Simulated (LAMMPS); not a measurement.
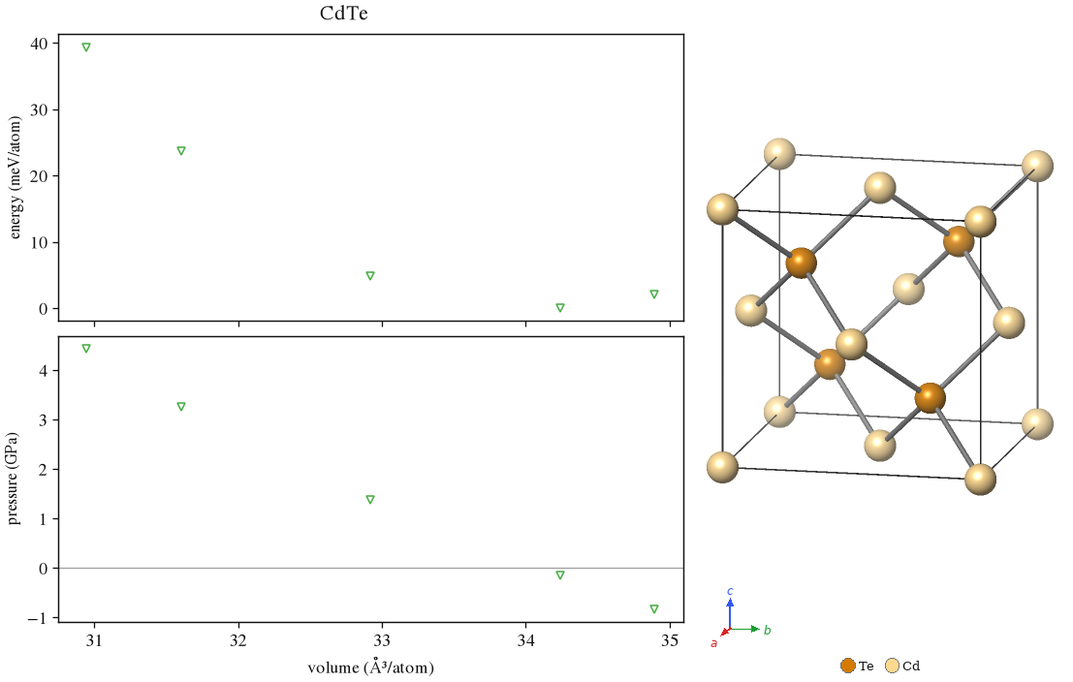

The plot gives the computed energy and pressure against volume for CdTe, space group F-43m (No. 216). The conventional cell is drawn beside the plot.

Structure:
```xyz
2
Lattice="0.0000 3.2050 3.2050 3.2050 0.0000 3.2050 3.2050 3.2050 0.0000" Properties=species:S:1:pos:R:3 pbc="T T T"
Te    4.8075    4.8075    4.8075
Cd    0.0000    0.0000    0.0000
```

Method: interatomic potential or force field; energies at scaled volumes of the given cell, shape and fractions fixed unless a setting frees them, counted from the fit's minimum, third-order Birch-Murnaghan fit (LAMMPS 22 Jul 2025 update 4).

```csv
setting,value
method,analytic-bond-order
potentials,CdTeSe.bop.table
```

The points at volume 32.26 Å³/atom and 33.58 Å³/atom are left out of the plot. What values does the calculation give there?

```
volume (Å³/atom)  energy (meV/atom)  pressure (GPa)
           32.26              12.37            2.27
           33.58               0.89            0.57
```

The LAMMPS run behind this took 0.21 s of wall time on one thread of Intel Xeon Platinum 8488C (Sapphire Rapids). Command: `lmp -in in.lammps -log none -nocite`. The host was shared, so the time is rough.
